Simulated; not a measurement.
# CHBSi (singlet): one geometry, many settings at a displaced geometry (v2)

Aim: run CHBSi (singlet) at one geometry under a spread of methods and options, and see what each costs and gives.

Computed with an electronic-structure code, Gaussian basis. Level: the settings change from run to run.

9 further runs of the same task are left out: 3 that didn't finish, 6 set aside as unsound or not needed.

## Step 1: The geometry

The geometry is a PBE0/def2-TZVP stationary point (not a proven minimum) with its atoms shifted at random (size 0.100 Å).

4 atoms, charge 0, spin multiplicity 1.

Atoms are counted from 1 here; the program's logs count them from 0.

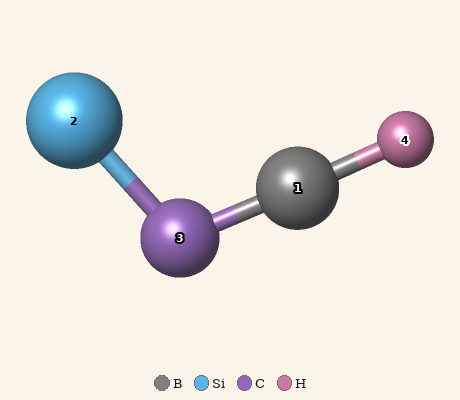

The geometry (boron grey, silicon blue, carbon purple, hydrogen pink); atoms are numbered from 1 in the order of the file.

## Step 2: BCCD on RHF/def2-SVP

in.yaml

```yaml
crystal:
  periodic: [false, false, false]
  atoms:
    - {symbol: B, position_ang: [0.109713, -0.238989, 1.538098]}
    - {symbol: Si, position_ang: [-0.055161, -0.152651, -0.909914]}
    - {symbol: C, position_ang: [0.021459, 0.663397, 0.537748]}
    - {symbol: H, position_ang: [0.104567, -1.088228, 2.448839]}
basis:
  gaussian: {orbitals: def2-SVP}
magnetization: {spin_polarized: false}
correlation: {method: bccd, electrons: outside_noble_gas}
scf: {omitted_lower_state_checks: [cluster_reference]}
```

On the command line:

```bash
dft run in.yaml --threads 1 --pin off --events-out ev --progress --plain --max-ram 2393MiB
```

What it wrote:

```text
Functional definition: HF
  name "HF"
  cite "Fock, Z. Phys. 61, 126 (1930) doi:10.1007/BF01340294"
  parent pbe
  exchange = exact_x
  correlation = 0
these checks for a lower state are left out or cut short: cluster_reference
507 factors; integrals over basis functions are off by at most 1.0e-3 eV
mean field evaluation 1: about -9569.9335 eV, gradient 3.4e1 eV
mean field evaluation 2: about -9569.9357 eV, gradient 3.4e1 eV
mean field evaluation 4: about -9573.2682 eV, gradient 2.9e0 eV
mean field evaluation 8: about -9573.3107 eV, gradient 1.0e-4 eV
mean field -9573.31071043 eV, -351.8126795851 hartree, gradient 1.3e-6 eV, S^2 0.000000; 0 other end points of the search recorded, 0 dependent functions left out
7 core orbitals not correlated: weight in the atoms' cores, before any rotation towards them, 1.000 or more for the frozen orbitals, at most 0.000 for the correlated occupied ones
reference -9573.31071043 eV, -351.8126795851 hartree; 6, 6 occupied and 38, 38 virtual orbitals, 507 factors
second order -7.64072005 eV of doubles, -0.00000000 eV of singles
cycle   1  -7.87039756 eV  change   -2.3e-1 eV  update   9.5e-2
cycle   2  -8.16812514 eV  change   -3.0e-1 eV  update   3.1e-2
cycle   3  -8.23374972 eV  change   -6.6e-2 eV  update   1.6e-2
cycle   4  -8.23003578 eV  change    3.7e-3 eV  update   5.4e-3
cycle   5  -8.22985570 eV  change    1.8e-4 eV  update   2.4e-3
cycle   6  -8.23011112 eV  change   -2.6e-4 eV  update   7.8e-4
cycle   7  -8.22989943 eV  change    2.1e-4 eV  update   2.8e-4
cycle   8  -8.22985675 eV  change    4.3e-5 eV  update   1.0e-4
cycle   9  -8.22984503 eV  change    1.2e-5 eV  update   3.8e-5
cycle  10  -8.22983346 eV  change    1.2e-5 eV  update   1.6e-5
cycle  11  -8.22983552 eV  change   -2.1e-6 eV  update   7.6e-6
Total energy: -9581.54054594 eV, -352.1151204620 hartree
Checks for a lower state left out: cluster_reference
```

It took 0.6 s on 1 thread of Arm Neoverse V2, shared host.

From the report: correlation -8.2298 eV; largest double amplitude 0.08.

## Step 3: BCCD(T) on UHF/STO-3G

in.yaml, as its differences from that of step 2:

```diff
@@ -8,5 +8,4 @@
 basis:
-  gaussian: {orbitals: def2-SVP}
-magnetization: {spin_polarized: false}
-correlation: {method: bccd, electrons: outside_noble_gas}
-scf: {omitted_lower_state_checks: [cluster_reference]}
+  gaussian: {orbitals: STO-3G}
+magnetization: {spin_polarized: true, initial_magnetization: 0}
+correlation: {method: bccd_t, electrons: outside_noble_gas}
```

The command is unchanged.

What it wrote (excerpt; [...] marks lines left out):

```text
Functional definition: HF
  name "HF"
  cite "Fock, Z. Phys. 61, 126 (1930) doi:10.1007/BF01340294"
  parent pbe
[...]
237 factors; integrals over basis functions are off by at most 7.6e-5 eV
[...]
mean field -9463.97969844 eV, -347.7948390019 hartree, gradient 1.5e-6 eV, S^2 0.000000; 3 other end points of the search recorded, 0 dependent functions left out
determinant -9463.97969844 eV, -347.7948390019 hartree, with singles and doubles -9469.05145299 eV, -347.9812225438 hartree
determinant -9461.30693635 eV, -347.6966168066 hartree, with singles and doubles -9464.94087497 eV, -347.8301615877 hartree
7 core orbitals not correlated: weight in the atoms' cores, before any rotation towards them, 1.000 or more for the frozen orbitals, at most 0.000 for the correlated occupied ones
reference -9463.97969844 eV, -347.7948390019 hartree; 6, 6 occupied and 7, 7 virtual orbitals, 237 factors
second order -4.76038377 eV of doubles, -0.00000000 eV of singles
cycle   1  -5.06053679 eV  change    1.1e-2 eV  update   2.2e-2
[...]
cycle   8  -5.05358817 eV  change   -7.8e-6 eV  update   7.4e-6
perturbative correction -0.35511691 eV, -0.0130503056 hartree
Total energy: -9469.38840352 eV, -347.9936052475 hartree
```

It took 0.3 s on 1 thread of Arm Neoverse V2, shared host.

From the report: ⟨S²⟩ of the determinant 0.000 (pure singlet: 0.00); correlation -5.4087 eV; largest double amplitude 0.09.

## Step 4: MP2 on RHF/cc-pVDZ

in.yaml, as its differences from that of step 3:

```diff
@@ -8,4 +8,5 @@
 basis:
-  gaussian: {orbitals: STO-3G}
-magnetization: {spin_polarized: true, initial_magnetization: 0}
-correlation: {method: bccd_t, electrons: outside_noble_gas}
+  gaussian: {orbitals: cc-pVDZ}
+magnetization: {spin_polarized: false}
+correlation: {method: mp2, electrons: outside_noble_gas}
+output: {forces: true}
```

The command is unchanged.

What it wrote (excerpt; [...] marks lines left out):

```text
Functional definition: HF
  name "HF"
  cite "Fock, Z. Phys. 61, 126 (1930) doi:10.1007/BF01340294"
  parent pbe
[...]
493 factors; integrals over basis functions are off by at most 8.4e-4 eV
[...]
mean field -9577.33602675 eV, -351.9606072314 hartree, gradient 1.7e-6 eV, S^2 0.000000; 0 other end points of the search recorded, 0 dependent functions left out
7 core orbitals not correlated: weight in the atoms' cores, before any rotation towards them, 1.000 or more for the frozen orbitals, at most 0.000 for the correlated occupied ones
reference -9577.33602675 eV, -351.9606072314 hartree; 6, 6 occupied and 38, 38 virtual orbitals, 493 factors
second order -7.62550268 eV of doubles, -0.00000000 eV of singles
[...]
Total energy: -9584.96152943 eV, -352.2408392863 hartree
Atom 0 at     0.109713    -0.238989     1.538098 Å, force    -0.082094    -2.609543     2.631121 eV/Å
Atom 1 at    -0.055161    -0.152651    -0.909914 Å, force    -0.086495    -0.962207    -1.685805 eV/Å
Atom 2 at     0.021459     0.663397     0.537748 Å, force     0.042954     2.594982    -0.004603 eV/Å
Atom 3 at     0.104567    -1.088228     2.448839 Å, force     0.125635     0.976768    -0.940712 eV/Å
Dipole moment:     0.005055    -0.235299    -0.038885 e Å
```

Run time: 0.57 s. Hardware: 1 thread of Arm Neoverse V2, shared host.

## Step 5: MP2 on UHF/cc-pVDZ

in.yaml, as its differences from that of step 4:

```diff
@@ -8,5 +8,5 @@
 basis:
-  gaussian: {orbitals: cc-pVDZ}
-magnetization: {spin_polarized: false}
-correlation: {method: mp2, electrons: outside_noble_gas}
+  gaussian: {orbitals: cc-pVDZ, point_charges: [{charge: 0.50, position_ang: [3.793, -0.575, -0.834]}]}
+magnetization: {spin_polarized: true, initial_magnetization: 0}
+correlation: {method: mp2, electrons: all}
 output: {forces: true}
```

Launched as before.

What it wrote (excerpt; [...] marks lines left out):

```text
Functional definition: HF
  name "HF"
  cite "Fock, Z. Phys. 61, 126 (1930) doi:10.1007/BF01340294"
  parent pbe
[...]
493 factors; integrals over basis functions are off by at most 8.4e-4 eV
[...]
mean field -9577.33829466 eV, -351.9606905758 hartree, gradient 9.1e-7 eV, S^2 0.000000; 6 other end points of the search recorded, 0 dependent functions left out
reference -9577.33829466 eV, -351.9606905758 hartree; 13, 13 occupied and 38, 38 virtual orbitals, 493 factors
second order -7.92010863 eV of doubles, -0.00000000 eV of singles
[...]
Total energy: -9585.25840329 eV, -352.2517491995 hartree
Atom 0 at     0.109713    -0.238989     1.538098 Å, force    -0.138556    -2.639414     2.706177 eV/Å
Atom 1 at    -0.055161    -0.152651    -0.909914 Å, force    -0.135580    -0.930322    -1.649812 eV/Å
Atom 2 at     0.021459     0.663397     0.537748 Å, force     0.149315     2.551285    -0.106725 eV/Å
Atom 3 at     0.104567    -1.088228     2.448839 Å, force     0.137684     0.994744    -0.963771 eV/Å
Dipole moment:    -0.132405    -0.218144     0.028114 e Å
```

It took 1.1 s on 1 thread of Arm Neoverse V2, shared host.

From the report: ⟨S²⟩ of the determinant 0.000 (pure singlet: 0.00).

## Step 6: CCSD on RHF/def2-SVPD

in.yaml

```yaml
crystal:
  periodic: [false, false, false]
  atoms:
    - {symbol: B, position_ang: [0.109713, -0.238989, 1.538098]}
    - {symbol: Si, position_ang: [-0.055161, -0.152651, -0.909914]}
    - {symbol: C, position_ang: [0.021459, 0.663397, 0.537748]}
    - {symbol: H, position_ang: [0.104567, -1.088228, 2.448839]}
basis:
  gaussian: {orbitals: def2-SVPD}
magnetization: {spin_polarized: false}
hamiltonian: {pseudopotentials: {relativity: none}}
correlation: {method: ccsd, electrons: outside_noble_gas}
scf: {lower_state_search: off}
```

The command is unchanged.

What it wrote (excerpt; [...] marks lines left out):

```text
Functional definition: HF
  name "HF"
  cite "Fock, Z. Phys. 61, 126 (1930) doi:10.1007/BF01340294"
  parent pbe
[...]
711 factors; integrals over basis functions are off by at most 1.0e-3 eV
[...]
mean field -9573.42259798 eV, -351.8167913767 hartree, gradient 1.3e-6 eV, S^2 0.000000; 0 other end points of the search recorded, 0 dependent functions left out
7 core orbitals not correlated: weight in the atoms' cores, before any rotation towards them, 1.000 or more for the frozen orbitals, at most 0.000 for the correlated occupied ones
reference -9573.42259798 eV, -351.8167913767 hartree; 6, 6 occupied and 59, 59 virtual orbitals, 711 factors
second order -7.90334208 eV of doubles, -0.00000000 eV of singles
cycle   1  -8.11636233 eV  change   -2.1e-1 eV  update   9.5e-2
[...]
cycle  10  -8.51730244 eV  change    1.3e-5 eV  update   1.0e-5
Total energy: -9581.93990042 eV, -352.1297964683 hartree
Checks for a lower state left out: stability, starts, cluster_reference, orbital_swaps, neighbouring_geometries, increment
```

Run time: 1.1 s. Hardware: 1 thread of Arm Neoverse V2, shared host.

From the report: correlation -8.5173 eV; T1 0.018; largest double amplitude 0.06.

## Step 7: MP2 on RHF/def2-SVPD

in.yaml, as its differences from that of step 6:

```diff
@@ -11,3 +11,2 @@
 hamiltonian: {pseudopotentials: {relativity: none}}
-correlation: {method: ccsd, electrons: outside_noble_gas}
-scf: {lower_state_search: off}
+correlation: {method: mp2, electrons: valence}
```

Launched as before.

What it wrote:

```text
Functional definition: HF
  name "HF"
  cite "Fock, Z. Phys. 61, 126 (1930) doi:10.1007/BF01340294"
  parent pbe
  exchange = exact_x
  correlation = 0
711 factors; integrals over basis functions are off by at most 1.0e-3 eV
mean field evaluation 1: about -9570.0094 eV, gradient 3.4e1 eV
mean field evaluation 2: about -9570.0122 eV, gradient 3.4e1 eV
mean field evaluation 4: about -9573.3773 eV, gradient 2.9e0 eV
mean field evaluation 8: about -9573.4226 eV, gradient 1.1e-4 eV
mean field -9573.42259798 eV, -351.8167913767 hartree, gradient 1.3e-6 eV, S^2 0.000000; 0 other end points of the search recorded, 0 dependent functions left out
7 core orbitals not correlated: weight in the atoms' cores, before any rotation towards them, 1.000 or more for the frozen orbitals, at most 0.000 for the correlated occupied ones
reference -9573.42259798 eV, -351.8167913767 hartree; 6, 6 occupied and 59, 59 virtual orbitals, 711 factors
second order -7.90334208 eV of doubles, -0.00000000 eV of singles
Total energy: -9581.32594005 eV, -352.1072338410 hartree
```

Wall time 0.54 s (1 thread of Arm Neoverse V2, shared host).

## Step 8: BCCD(T) on UHF/cc-pVDZ

in.yaml, as its differences from that of step 7:

```diff
@@ -8,5 +8,4 @@
 basis:
-  gaussian: {orbitals: def2-SVPD}
-magnetization: {spin_polarized: false}
-hamiltonian: {pseudopotentials: {relativity: none}}
-correlation: {method: mp2, electrons: valence}
+  gaussian: {orbitals: cc-pVDZ}
+magnetization: {spin_polarized: true, initial_magnetization: 0}
+correlation: {method: bccd_t, electrons: outside_noble_gas, diis_vectors: 1}
```

Same command.

What it wrote (excerpt; [...] marks lines left out):

```text
Functional definition: HF
  name "HF"
  cite "Fock, Z. Phys. 61, 126 (1930) doi:10.1007/BF01340294"
  parent pbe
[...]
493 factors; integrals over basis functions are off by at most 8.4e-4 eV
[...]
mean field -9577.33602675 eV, -351.9606072314 hartree, gradient 9.3e-6 eV, S^2 0.000000; 8 other end points of the search recorded, 0 dependent functions left out
determinant -9577.33602675 eV, -351.9606072314 hartree, with singles and doubles -9585.59152396 eV, -352.2639911582 hartree
determinant -9574.40494359 eV, -351.8528919122 hartree, with singles and doubles -9581.81595168 eV, -352.1252414361 hartree
determinant -9573.93346736 eV, -351.8355654803 hartree, with singles and doubles -9581.21723316 eV, -352.1032389362 hartree
7 core orbitals not correlated: weight in the atoms' cores, before any rotation towards them, 1.000 or more for the frozen orbitals, at most 0.000 for the correlated occupied ones
reference -9577.33602675 eV, -351.9606072314 hartree; 6, 6 occupied and 38, 38 virtual orbitals, 493 factors
second order -7.62550283 eV of doubles, -0.00000000 eV of singles
cycle   1  -8.23019036 eV  change    2.5e-2 eV  update   9.5e-3
[...]
cycle  10  -8.23496726 eV  change   -1.4e-6 eV  update   1.3e-5
perturbative correction -0.49185128 eV, -0.0180752013 hartree
Total energy: -9586.06284529 eV, -352.2813118978 hartree
```

Wall time 3.9 s (1 thread of Arm Neoverse V2, shared host).

From the report: ⟨S²⟩ of the determinant 0.000 (pure singlet: 0.00); correlation -8.7268 eV; largest double amplitude 0.07.

## Step 9: CCSD on UHF/cc-pVDZ

in.yaml, as its differences from that of step 8:

```diff
@@ -10,2 +10,3 @@
 magnetization: {spin_polarized: true, initial_magnetization: 0}
-correlation: {method: bccd_t, electrons: outside_noble_gas, diis_vectors: 1}
+correlation: {method: ccsd, electrons: outside_noble_gas}
+output: {forces: true}
```

Same command.

What it wrote (excerpt; [...] marks lines left out):

```text
Functional definition: HF
  name "HF"
  cite "Fock, Z. Phys. 61, 126 (1930) doi:10.1007/BF01340294"
  parent pbe
[...]
493 factors; integrals over basis functions are off by at most 8.4e-4 eV
[...]
mean field -9577.33602675 eV, -351.9606072314 hartree, gradient 9.3e-6 eV, S^2 0.000000; 8 other end points of the search recorded, 0 dependent functions left out
determinant -9577.33602675 eV, -351.9606072314 hartree, with singles and doubles -9585.59152396 eV, -352.2639911582 hartree
determinant -9574.40494359 eV, -351.8528919122 hartree, with singles and doubles -9581.81595168 eV, -352.1252414361 hartree
determinant -9573.93346736 eV, -351.8355654803 hartree, with singles and doubles -9581.21723316 eV, -352.1032389362 hartree
7 core orbitals not correlated: weight in the atoms' cores, before any rotation towards them, 1.000 or more for the frozen orbitals, at most 0.000 for the correlated occupied ones
reference -9577.33602675 eV, -351.9606072314 hartree; 6, 6 occupied and 38, 38 virtual orbitals, 493 factors
second order -7.62550283 eV of doubles, -0.00000000 eV of singles
cycle   1  -8.25537379 eV  change    1.2e-4 eV  update   6.8e-4
[...]
cycle   9  -8.25547497 eV  change    2.8e-7 eV  update   2.5e-7
[...]
Total energy: -9585.59150171 eV, -352.2639903407 hartree
Atom 0 at     0.109713    -0.238989     1.538098 Å, force    -0.100595    -2.374361     2.382362 eV/Å
Atom 1 at    -0.055161    -0.152651    -0.909914 Å, force    -0.073717    -0.821642    -1.440870 eV/Å
Atom 2 at     0.021459     0.663397     0.537748 Å, force     0.048478     2.268172    -0.050073 eV/Å
Atom 3 at     0.104567    -1.088228     2.448839 Å, force     0.125834     0.927831    -0.891419 eV/Å
Dipole moment:     0.002824    -0.264738    -0.075211 e Å
```

Wall time 6 s (1 thread of Arm Neoverse V2, shared host).

From the report: ⟨S²⟩ of the determinant 0.000 (pure singlet: 0.00); correlation -8.2555 eV; T1 0.018; largest double amplitude 0.07.

## Step 10: CCSDT(Q) on RHF/6-31G

in.yaml, as its differences from that of step 9:

```diff
@@ -8,5 +8,4 @@
 basis:
-  gaussian: {orbitals: cc-pVDZ}
-magnetization: {spin_polarized: true, initial_magnetization: 0}
-correlation: {method: ccsd, electrons: outside_noble_gas}
-output: {forces: true}
+  gaussian: {orbitals: 6-31G}
+magnetization: {spin_polarized: false}
+correlation: {method: ccsdt_q, electrons: outside_noble_gas}
```

Same command.

What it wrote (excerpt; [...] marks lines left out):

```text
Functional definition: HF
  name "HF"
  cite "Fock, Z. Phys. 61, 126 (1930) doi:10.1007/BF01340294"
  parent pbe
[...]
727 factors; integrals over basis functions are off by at most 1.3e-7 eV
[...]
mean field -9575.04352130 eV, -351.8763592102 hartree, gradient 1.1e-6 eV, S^2 0.000000; 0 other end points of the search recorded, 0 dependent functions left out
7 core orbitals not correlated: weight in the atoms' cores, before any rotation towards them, 1.000 or more for the frozen orbitals, at most 0.000 for the correlated occupied ones
reference -9575.04352130 eV, -351.8763592102 hartree; 6, 6 occupied and 20, 20 virtual orbitals, 727 factors
second order -5.38429894 eV of doubles, -0.00000000 eV of singles
cycle   1  -5.39999899 eV  change   -1.6e-2 eV  update   1.2e-1
[...]
cycle  15  -6.11993958 eV  change   -2.5e-8 eV  update   6.7e-7
perturbative correction -0.02520451 eV, -0.0009262488 hartree
Total energy: -9581.18866539 eV, -352.1021890903 hartree
```

Run time: 2.2 s. Hardware: 1 thread of Arm Neoverse V2, shared host.

From the report: correlation -6.1451 eV; T1 0.019; largest double amplitude 0.08.

## Step 11: All runs side by side

Where basis and cores are those of an earlier RCCSDT(Q)/cc-pVDZ run (-9586.1223 eV), and the state is the same kind, the miss against it is given.

```csv
level,correlated,functions,energy (eV),from RCCSDT(Q) (meV),time
BCCD on RHF/def2-SVP,outside noble gas,51,-9581.5405,,0.6 s
BCCD(T) on UHF/STO-3G,outside noble gas,20,-9469.3884,,0.3 s
MP2 on RHF/cc-pVDZ,outside noble gas,51,-9584.9615,1160.8,0.57 s
MP2 on UHF/cc-pVDZ (beside a point charge),all,51,-9585.2584,,1.1 s
CCSD on RHF/def2-SVPD,outside noble gas,72,-9581.9399,,1.1 s
MP2 on RHF/def2-SVPD,valence,72,-9581.3259,,0.54 s
BCCD(T) on UHF/cc-pVDZ,outside noble gas,51,-9586.0628,59.4,3.9 s
CCSD on UHF/cc-pVDZ,outside noble gas,51,-9585.5915,530.8,6 s
CCSDT(Q) on RHF/6-31G,outside noble gas,33,-9581.1887,,2.2 s
```

## Step 12: Outcome

| quantity | value |
| --- | --- |
| runs | 9 |
| quickest | BCCD(T) on UHF/STO-3G, 0.3 s |
| slowest | CCSD on UHF/cc-pVDZ, 6 s |

**Reading.** Total energies in different bases, with other cores or another treatment of relativity can't be set against each other. CCSD on UHF/cc-pVDZ took 20 times as long as BCCD(T) on UHF/STO-3G; the jobs differ in more than the method. Among the correlated runs with a miss given, it spans +59 to +1161 meV.
